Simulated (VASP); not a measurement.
# Electron bands of AgI

AgI (space group F4̄3m, No. 216); a = 6.473 Å. The bands below were calculated in VASP with the LDA functional (a plane-wave cutoff of 350 eV and 8 × 8 × 8 k-points). Dots are the computed points. Zero is the top of the valence band.

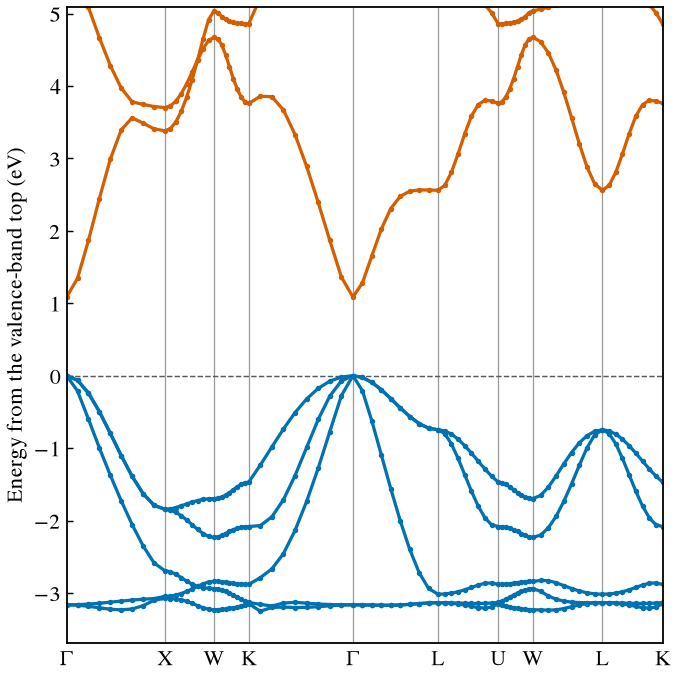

Both band edges lie at Γ on this path. The gap is 1.09 eV and direct on this path, to within 0.01 eV. The uppermost set of filled bands, five in number, spans 3.3 eV on these lines. LDA as a rule gives too small a gap, so the measured one is probably larger. Spin–orbit coupling is left out; with I in the crystal it would split and shift some of these bands, gaps included.

| point | highest filled (eV) | lowest empty (eV) | difference (eV) |
| --- | --- | --- | --- |
| Γ | 0.00 | 1.09 | 1.09 |
| X | −1.85 | 3.38 | 5.23 |
| W | −1.70 | 4.67 | 6.37 |
| K | −1.47 | 3.76 | 5.23 |
| L | −0.75 | 2.56 | 3.31 |
| U | −1.47 | 3.76 | 5.23 |

The run (VASP, SCF and bands, LDA, AgI, 2 atoms, k-mesh 8×8×8, cutoff 350 eV) took 31 s on 4 MPI ranks of AMD EPYC 7R43 (Zen 3), shared host.
